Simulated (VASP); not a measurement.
# Electronic density of states of W

Tungsten (W) (space group Im3̄m, No. 229), with a = 3.130 Å. Calculated in VASP with the LDA functional (15 × 15 × 15 k-points). The cell was relaxed with LDA. Zero is the Fermi level.

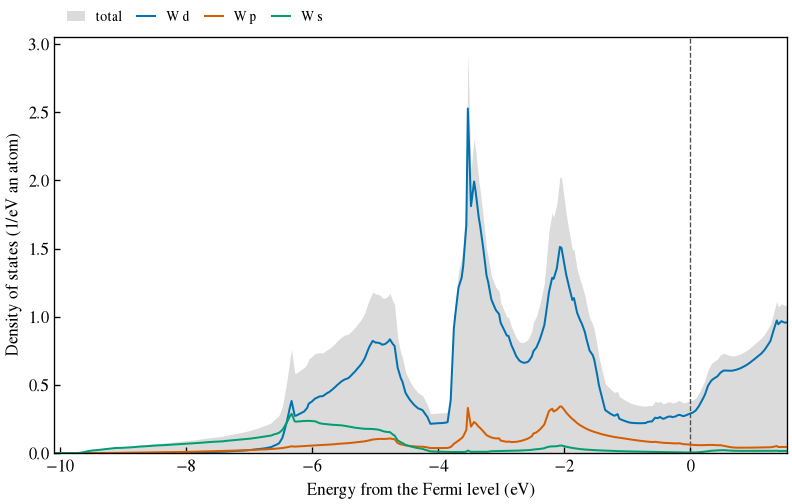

At the Fermi level there are 0.38 states per eV and atom; within 0.3 eV of it the states are mostly W d (about 75 %), then W p (15 %). From about −9.6 eV up to zero the filled states follow one another without a break and hold 6 electrons an atom; taken together they are mostly W d (about 70 %). The curves by orbital and the shares of the total count only what lies inside spheres round the atoms; the rest lies between them. No spin–orbit coupling is included, which for W changes the states noticeably.

Cost of the run (VASP, SCF and DOS, LDA, W, 1 atom, k-mesh 15×15×15, cutoff 400 eV): 5.2 s of wall time on 2 MPI ranks of Intel Xeon 6975P-C (Granite Rapids), shared host.
